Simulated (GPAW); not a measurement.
## Cost against accuracy in the optics of TiB

Aim: to see which settings the spectrum of TiB depends on, and what each costs. The cell comes from an older database entry, whose edges can differ from later determinations, mostly by under a per cent.

Program: GPAW 26.7.0. Level of theory: DFT, PBE, plane-wave PAW (GPAW data sets), scalar-relativistic, RPA, optical limit. Results are calculated unless marked as measured.

The database entry behind the starting cell is an old determination (1949), so it need not match the best structure at ambient conditions.

### Step 1. The structure

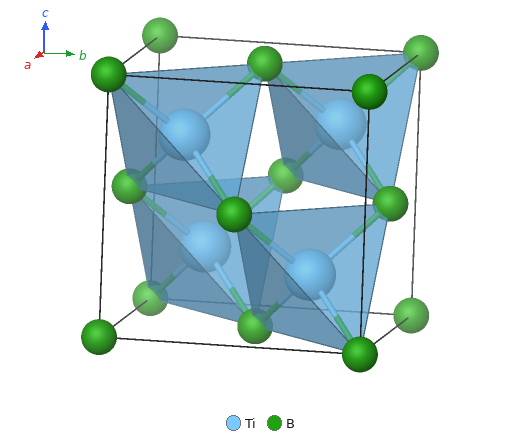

The starting structure, seen slightly off an axis (titanium blue, boron green). This picture shows the conventional cell, with its axes. Bonds to atoms that aren't drawn are left out. Some periodic images of atoms are drawn too.

As a file:

```
Ti B
1.0
     0.00000    2.10100    2.10100
     2.10100    0.00000    2.10100
     2.10100    2.10100    0.00000
Ti B
1 1
Direct
  0.75000 0.75000 0.75000
  0.00000 0.00000 0.00000
```

### Step 2. Ground state

First the ground state: is it a metal or has it a gap?

This step: DFT, PBE, plane-wave PAW (GPAW data sets), scalar-relativistic, ground state (GPAW 26.7.0).

Contents of gs.py:

```python
from ase import Atoms
from ase.dft.bandgap import bandgap
from gpaw import GPAW, PW, FermiDirac

atoms = Atoms(['Ti', 'B'],
              cell=[[0.00000000, 2.10100000, 2.10100000],
                    [2.10100000, 0.00000000, 2.10100000],
                    [2.10100000, 2.10100000, 0.00000000]],
              scaled_positions=[[0.75000000, 0.75000000, 0.75000000],
                                [0.00000000, 0.00000000, 0.00000000]],
              pbc=[True, True, True])
atoms.calc = GPAW(mode=PW(400), xc='PBE', kpts={'size': (9, 9, 9), 'gamma': True},
                  occupations=FermiDirac(0.05), maxiter=150, txt='gs.txt')
print('energy (eV)', atoms.get_potential_energy())
print('Fermi level (eV)', atoms.calc.get_fermi_level())
print('valence electrons', atoms.calc.get_number_of_electrons())
print('gap (eV)', bandgap(atoms.calc, output=None)[0])
print('direct gap (eV)', bandgap(atoms.calc, direct=True, output=None)[0])
atoms.calc.write('gs.gpw')
```

Launch:

```console
OMP_NUM_THREADS=1 python gs.py
```

Numbers of over 12 decimals in the logs are rounded to 6 here.

Output:

```text
__  _  _
 | _ |_)|_||  |
 |__||  | ||/\| - 26.7.0

Versions:
  Python: 3.12.14
  ASE:    3.29.0
  Numpy:  2.5.5
  Scipy:  1.18.1
  Libxc:  7.0.0

Input parameters:
  mode=PW(ecut=400.0),
  kpts=MonkhorstPack(size=(9, 9, 9), gamma=True),
  maxiter=150,
  occupations=Occupations(name='fermi-dirac', width=0.05, fixmagmom=False),
  xc=XC(name='PBE')

Diagonalizing LCAO Hamiltonian
Converting LCAO to pw mode

[...]
| band index |      eig [eV] | occ [0-2] |
|          0 |       -44.280 |     2.000 |
|          1 |       -20.426 |     2.000 |
|          2 |       -20.426 |     2.000 |
[...]
|         11 |        23.282 |     0.000 |
|         12 |        23.282 |     0.000 |

No gap
No difference between direct/indirect transitions

--- standard output ---
energy (eV) -8.722686
Fermi level (eV) 10.553724
valence electrons 15.0
gap (eV) 0.0
direct gap (eV) 0.0
[key lines of the parts left out:]
Converged in 9 steps
Free energy:      -8.726656
dipole moment: (-2.254442, -2.254442, -2.254442)  # |e|*Ang
```

Run time: 4.2 s. Hardware: 1 thread of Arm Neoverse V2, shared host; peak memory 0.13 GiB.

This step gave:

| Quantity | Value |
| --- | --- |
| energy | -8.723 eV |
| Fermi energy | 10.55 eV |
| electrons | 15 |

There are states at the Fermi level within the smearing, so the occupations stay smeared and the carriers get a Drude term.

### Step 3. Bands for the response

The response needs many more empty bands than the density does.

This step: DFT, PBE, plane-wave PAW (GPAW data sets), scalar-relativistic, bands at fixed density (GPAW 26.7.0).

Contents of nscf.py:

```python
from ase.dft.bandgap import bandgap
from gpaw import GPAW, FermiDirac

calc = GPAW('gs.gpw').fixed_density(kpts={'size': (24, 24, 24), 'gamma': True}, nbands=28, convergence={'bands': 22},
                                    occupations=FermiDirac(0.05), txt='nscf.txt')
print('gap (eV)', bandgap(calc, output=None)[0])
print('direct gap (eV)', bandgap(calc, direct=True, output=None)[0])
calc.write('full.gpw', mode='all')
```

Launch:

```console
OMP_NUM_THREADS=1 python nscf.py
```

Output:

```text
Diagonalizing LCAO Hamiltonian
Converting LCAO to pw mode
convergence criteria:
- Maximum integral of absolute [eigenst]ate change: 4e-08 eV^2 / valence electron
maximum number of iterations: 150

SCF iterations
|iter     |      energy | eigst |  dens |
|iter:   1||             | +2.39 |       |
|iter:   2||             | -0.04 |       |
|iter:   3||             | -2.11 |       |
|iter:   4||             | -4.12 |       |
|iter:   5||             | -6.09 |       |
|iter:   6||             | -7.45c|       |
SCF steps: 6
  __  _  _
 | _ |_)|_||  |
 |__||  | ||/\| - 26.7.0

Versions:
  Python: 3.12.14
  ASE:    3.29.0
  Numpy:  2.5.5
  Scipy:  1.18.1
  Libxc:  7.0.0

Input parameters:
  mode=PW(ecut=400.0),
  convergence={'bands': 22},
  gpts=array([14, 14, 14]),
  kpts=MonkhorstPack(size=(24, 24, 24), gamma=True),
  maxiter=150,
  nbands=28,
  occupations=Occupations(name='fermi-dirac', width=0.05, fixmagmom=False),
  parallel={},
  xc=XC(name='PBE')

--- standard output ---
gap (eV) 0.0
direct gap (eV) 0.0
```

Elapsed: 45 s, on 1 thread; peak memory 0.24 GiB.

### Step 4. Dielectric function, RPA

Local fields let the induced charge screen the field inside the cell, which as a rule lowers ε, most along directions where the density is uneven.

This step: DFT, PBE, plane-wave PAW (GPAW data sets), scalar-relativistic, RPA, optical limit (GPAW 26.7.0).

Contents of df.py:

```python
from gpaw.response.df import DielectricFunction

df = DielectricFunction('full.gpw', frequencies={'type': 'nonlinear', 'domega0': 0.03, 'omega2': 8},
                        ecut=50,
                        eta=0.1,
                        nbands=22,
                        rate=0.2,
                        txt='df.txt')
for direction in ['x']:
    df.get_dielectric_function(xc='RPA', direction=direction, filename=f'df_{direction}.csv')
```

Launch:

```console
OMP_NUM_THREADS=1 python df.py
```

Output:

```text
Using integrator: PointIntegrator
NonLinearFrequencyDescriptor(from 0.000 to 90.926 eV, 532 points)
Nonperiodic BCs:  [False False False]
Using integrator: PointIntegrator
NonLinearFrequencyDescriptor(from 0.000 to 90.926 eV, 532 points)
Nonperiodic BCs:  [False False False]
Using integrator: PointIntegrator

Calculating chi0 body with:
    Ground state adapter containing:
    Number of spins: 1
    Number of kpoints: 13824
    Number of irreducible kpoints: 413
    Number of completely occupied states: 6
    Number of partially occupied states: 8

[...]
Integral kind: spectral function wings

Calculating drude chi0 with:
    Number of frequency points:532
    Plasma frequency decay rate: 0.2 eV

    Ground state adapter containing:
    Number of spins: 1
    Number of kpoints: 13824
    Number of irreducible kpoints: 413
    Number of completely occupied states: 6
    Number of partially occupied states: 8

Symmetries of q_c:
    Direct symmetries (Uq -> q): 24
    Indirect symmetries (TUq -> q): 24
In total 48 allowed symmetries.

413 groups of equivalent kpoints. 97.012442% reduction.

Integral kind: intraband
Plasma frequency:
[[6.4-0.j 0. -0.j 0. -0.j]
 [0. -0.j 6.4-0.j 0. +0.j]
 [0. -0.j 0. +0.j 6.4-0.j]]
```

Elapsed: 11 s, on 1 thread; peak memory 0.24 GiB.

This step gave:

```
main peak of the optical conductivity above 1 eV, first axis : 6.130 eV
```

The Im ε, E ∥ x has structure finer than the step of the table below, so its rows give means over 1 eV, whole bins alone (the curve runs from 0.619 to 19.9 eV). Peaks (eV: height): 3.3: 12.2, 4.9: 10.9, 8.4: 5.52, 14.2: 2.93.

Im ε, E ∥ x against photon energy; means over each step:

```
photon energy (eV)  Im ε, E ∥ x
                 2         14.1
                 3         11.2
                 4         8.70
                 5         9.81
                 6         8.81
                 7         5.92
                 8         4.20
                 9         4.19
                10         2.71
                11         2.15
                12         1.45
                13         1.12
                14         2.36
                15         2.20
                16         1.54
                17         1.04
                18        0.775
                19        0.630
```

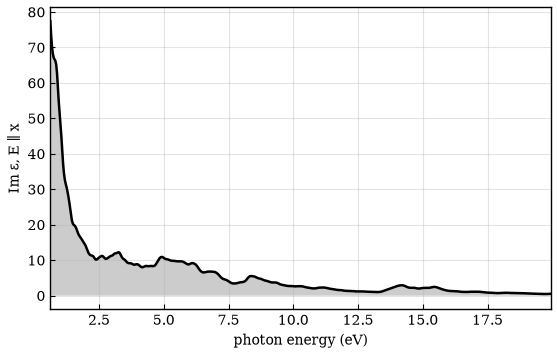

Im ε, E ∥ x against photon energy.

### Step 5. Local-field cutoff, 100 eV

The size of the dielectric matrix is changed.

df.py: that of step 4 with these lines changed.

```diff
@@ -3,3 +3,3 @@
 df = DielectricFunction('full.gpw', frequencies={'type': 'nonlinear', 'domega0': 0.03, 'omega2': 8},
-                        ecut=50,
+                        ecut=100,
                         eta=0.1,
```

Launch:

```console
OMP_NUM_THREADS=1 python df.py
```

Output:

```text
Using integrator: PointIntegrator
NonLinearFrequencyDescriptor(from 0.000 to 90.926 eV, 532 points)
Nonperiodic BCs:  [False False False]
Using integrator: PointIntegrator
NonLinearFrequencyDescriptor(from 0.000 to 90.926 eV, 532 points)
Nonperiodic BCs:  [False False False]
Using integrator: PointIntegrator

Calculating chi0 body with:
    Ground state adapter containing:
    Number of spins: 1
    Number of kpoints: 13824
    Number of irreducible kpoints: 413
    Number of completely occupied states: 6
    Number of partially occupied states: 8

[...]
Integral kind: spectral function wings

Calculating drude chi0 with:
    Number of frequency points:532
    Plasma frequency decay rate: 0.2 eV

    Ground state adapter containing:
    Number of spins: 1
    Number of kpoints: 13824
    Number of irreducible kpoints: 413
    Number of completely occupied states: 6
    Number of partially occupied states: 8

Symmetries of q_c:
    Direct symmetries (Uq -> q): 24
    Indirect symmetries (TUq -> q): 24
In total 48 allowed symmetries.

413 groups of equivalent kpoints. 97.012442% reduction.

Integral kind: intraband
Plasma frequency:
[[6.4-0.j 0. -0.j 0. -0.j]
 [0. -0.j 6.4-0.j 0. +0.j]
 [0. -0.j 0. +0.j 6.4-0.j]]
```

The job ended after 12 s (1 thread; peak memory 0.3 GiB).

Read-outs, printed or worked out from the files:

- main peak of the optical conductivity above 1 eV, first axis: 6.181 eV

The Im ε has structure finer than the step of the table below, so its rows give means over 1 eV, whole bins alone (the curve runs from 0.619 to 19.9 eV). Peaks (eV: height): base run 3.3: 12.2, 4.9: 10.9, 8.4: 5.52, 14.2: 2.93; local-field cutoff, 100 eV 3.3: 11.8, 4.9: 9.96, 8.5: 5.29, 14.2: 2.81.

The runs together. The Im ε by photon energy; means over each step:

```
photon energy (eV)  base run  local-field cutoff, 100 eV
                 2      14.1                        14.2
                 3      11.2                        10.8
                 4      8.70                        8.21
                 5      9.81                        8.99
                 6      8.81                        8.28
                 7      5.92                        5.94
                 8      4.20                        4.02
                 9      4.19                        4.32
                10      2.71                        2.92
                11      2.15                        2.34
                12      1.45                        1.59
                13      1.12                        1.19
                14      2.36                        2.27
                15      2.20                        2.13
                16      1.54                        1.56
                17      1.04                        1.04
                18     0.775                       0.774
                19     0.630                       0.643
```

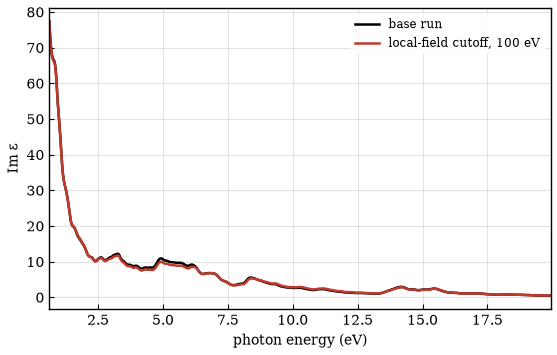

Im ε against photon energy.

The conductivity's main peak above 1 eV goes from 6.13 to 6.18 eV, at about the same cost with the bands' step included (this step alone took 12 s, against 11 s).

### Step 6. Tetrahedron sum

Another way to do the sum over the zone.

df.py: that of step 5 with these lines changed.

```diff
@@ -3,5 +3,6 @@
 df = DielectricFunction('full.gpw', frequencies={'type': 'nonlinear', 'domega0': 0.03, 'omega2': 8},
-                        ecut=100,
+                        ecut=50,
                         eta=0.1,
                         nbands=22,
+                        integrationmode='tetrahedron integration',
                         rate=0.2,
```

Launch:

```console
OMP_NUM_THREADS=1 python df.py
```

Output:

```text
Using integrator: TetrahedronIntegrator
NonLinearFrequencyDescriptor(from 0.000 to 90.926 eV, 532 points)
Nonperiodic BCs:  [False False False]
Using integrator: TetrahedronIntegrator
NonLinearFrequencyDescriptor(from 0.000 to 90.926 eV, 532 points)
Nonperiodic BCs:  [False False False]
Using integrator: TetrahedronIntegrator

Calculating chi0 body with:
    Ground state adapter containing:
    Number of spins: 1
    Number of kpoints: 13824
    Number of irreducible kpoints: 413
    Number of completely occupied states: 6
    Number of partially occupied states: 8

[...]
In total 48 allowed symmetries.

413 groups of equivalent kpoints. 97.012442% reduction.

Calculating drude chi0 with:
    Number of frequency points:532
    Plasma frequency decay rate: 0.2 eV

    Ground state adapter containing:
    Number of spins: 1
    Number of kpoints: 13824
    Number of irreducible kpoints: 413
    Number of completely occupied states: 6
    Number of partially occupied states: 8

Symmetries of q_c:
    Direct symmetries (Uq -> q): 24
    Indirect symmetries (TUq -> q): 24
In total 48 allowed symmetries.

413 groups of equivalent kpoints. 97.012442% reduction.

Plasma frequency:
[[6.83+0.j 0.  +0.j 0.  +0.j]
 [0.  +0.j 6.83-0.j 0.  +0.j]
 [0.  -0.j 0.  -0.j 6.83-0.j]]
```

It took 15 s on 1 thread; peak memory 0.25 GiB.

Read-outs, printed or worked out from the files:

* main peak of the optical conductivity above 1 eV, first axis: 5.664 eV

The tetrahedron sum gives smoother curves; where it departs from the point sum, at least one of the two isn't converged on this mesh.

The Im ε has structure finer than the step of the table below, so its rows give means over 1 eV, whole bins alone (the curve runs from 0.619 to 19.9 eV). Peaks (eV: height): base run 3.3: 12.2, 4.9: 10.9, 8.4: 5.52, 14.2: 2.93; tetrahedron sum 4.9: 10.9, 8.4: 5.51, 14.1: 2.94.

The runs together. The Im ε by photon energy; means over each step:

```
photon energy (eV)  base run  tetrahedron sum
                 2      14.1             14.9
                 3      11.2             11.4
                 4      8.70             8.94
                 5      9.81             9.83
                 6      8.81             8.77
                 7      5.92             5.94
                 8      4.20             4.16
                 9      4.19             4.24
                10      2.71             2.73
                11      2.15             2.16
                12      1.45             1.46
                13      1.12             1.12
                14      2.36             2.35
                15      2.20             2.21
                16      1.54             1.54
                17      1.04             1.04
                18     0.775            0.779
                19     0.630            0.630
```

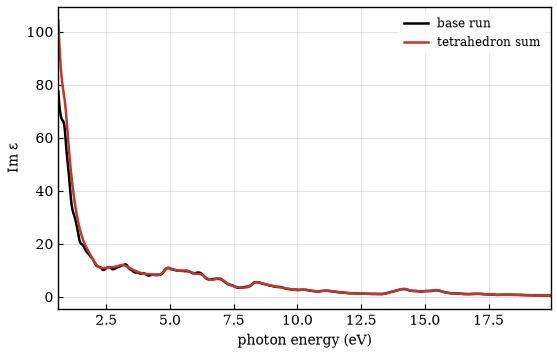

Im ε, plotted against photon energy.

The conductivity's main peak above 1 eV goes from 6.13 to 5.66 eV, at about the same cost with the bands' step included (this step alone took 15 s, against 11 s).

### Step 7. Another setting tried

In this try the input is made faulty on purpose, to show what that does.

df.py: that of step 6 with these lines changed.

```diff
@@ -6,4 +6,4 @@
                         nbands=22,
-                        integrationmode='tetrahedron integration',
                         rate=0.2,
+                        intraband=False,
                         txt='df.txt')
```

Launch:

```console
OMP_NUM_THREADS=1 python df.py
```

Output:

```text
Using integrator: PointIntegrator
NonLinearFrequencyDescriptor(from 0.000 to 90.926 eV, 532 points)
Nonperiodic BCs:  [False False False]
Using integrator: PointIntegrator
NonLinearFrequencyDescriptor(from 0.000 to 90.926 eV, 532 points)
Nonperiodic BCs:  [False False False]

Calculating chi0 body with:
    Ground state adapter containing:
    Number of spins: 1
    Number of kpoints: 13824
    Number of irreducible kpoints: 413
    Number of completely occupied states: 6
    Number of partially occupied states: 8

    Linear response parametrization:
    q_c: [0.0, 0.0, 0.0]
    Number of frequency points: 532
    Planewave cutoff: 50.0
    Number of bands: 22
    Number of planewaves: 15
    Broadening (eta): 0.1

Integrating chi0 body.

Symmetries of q_c:
    Direct symmetries (Uq -> q): 24
    Indirect symmetries (TUq -> q): 24
In total 48 allowed symmetries.

413 groups of equivalent kpoints. 97.012442% reduction.

Integral kind: spectral function

Calculating chi0 optical extensions with:
    Ground state adapter containing:
    Number of spins: 1
    Number of kpoints: 13824
    Number of irreducible kpoints: 413
    Number of completely occupied states: 6
    Number of partially occupied states: 8

    Linear response parametrization:
    Number of frequency points: 532
    Planewave cutoff: 50.0
    Number of bands: 22
    Number of planewaves: 15
    Broadening (eta): 0.1
Integrating chi0 head and wings.

Symmetries of q_c:
    Direct symmetries (Uq -> q): 24
    Indirect symmetries (TUq -> q): 24
In total 48 allowed symmetries.

413 groups of equivalent kpoints. 97.012442% reduction.

Integral kind: spectral function wings
```

It took 9.8 s on 1 thread; peak memory 0.24 GiB.

The run finished. A setting was moved off its sound value on purpose, so it serves as a test and not as the result.

The fault put into the input: the carriers' term left out of a metal.

The cure is to go back to the base run's input.

The conductivity's main peak above 1 eV stays at 6.13 eV, at about the same cost with the bands' step included (this step alone took 9.8 s, against 11 s).

The Im ε has structure finer than the step of the table below, so its rows give means over 1 eV, whole bins alone (the curve runs from 0.619 to 19.9 eV). Peaks (eV: height): sound run 3.3: 12.2, 4.9: 10.9, 8.4: 5.52, 14.2: 2.93; this run 0.8: 40.9.

The runs together. Table of Im ε by photon energy; means over each step:

```
photon energy (eV)  sound run  this run
                 2       14.1      11.9
                 3       11.2      10.5
                 4       8.70      8.44
                 5       9.81      9.67
                 6       8.81      8.73
                 7       5.92      5.87
                 8       4.20      4.17
                 9       4.19      4.17
                10       2.71      2.70
                11       2.15      2.13
                12       1.45      1.44
                13       1.12      1.11
                14       2.36      2.35
                15       2.20      2.19
                16       1.54      1.53
                17       1.04      1.04
                18      0.775     0.772
                19      0.630     0.627
```

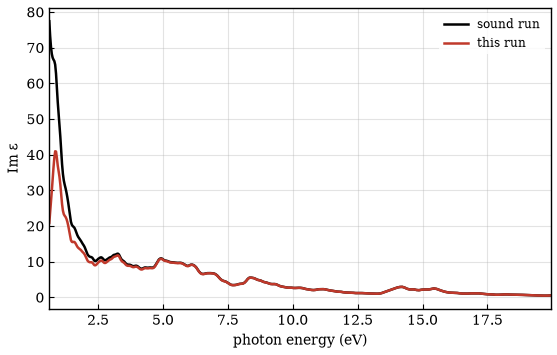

Im ε, plotted against photon energy.

(Continued in part 2 of 2.)

[Machine, clock and banner lines and Python warnings are left out of the logs.]

[Logs are printed without paths, hosts, clocks, repeated set-up lines and the standing remarks that a program may print on its own settings, such as how far it seeks lower states.]

[Hosts, paths, dates, database ids (printed as entryN), source tags and the programs' standing remarks are cut or masked in the printed files.]
